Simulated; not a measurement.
# 1T-TiTe₂ monolayer: X-ray emission and the states behind it

1T-TiTe₂ monolayer, a = 3.777 Å in the plane. Computed with LDA (a plane-wave cutoff of 420 eV and 18 × 18 × 1 k-points). Each emission line was made from the density of states around the emitting atom, broadened by 0.8 eV (Gaussian, full width), by the core hole's lifetime and by 0.05 eV more for each eV of depth, for the lifetime of the hole that is left in the band, without transition matrix elements; energies count from the Fermi level, not from the core level.

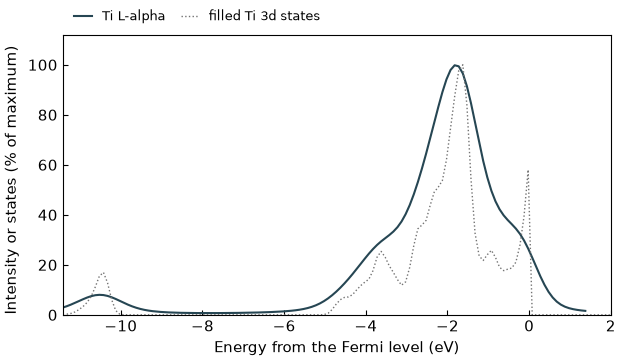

The maximum: Ti L-alpha at −1.8 eV. Each line shows only some of the states around its own atom: Ti L-alpha the d states of Ti.

By the usual oxidation states every shell is full or empty here, so LDA may have closed a gap that the real material has. The run has no spin–orbit coupling, which matters for Te.

Cost of the run (SCF, bands and DOS, LDA, TiTe2, 3 atoms, k-mesh 18×18×1, cutoff 420 eV): 4.1 s of wall time on 8 threads of Arm Neoverse V2, shared host.
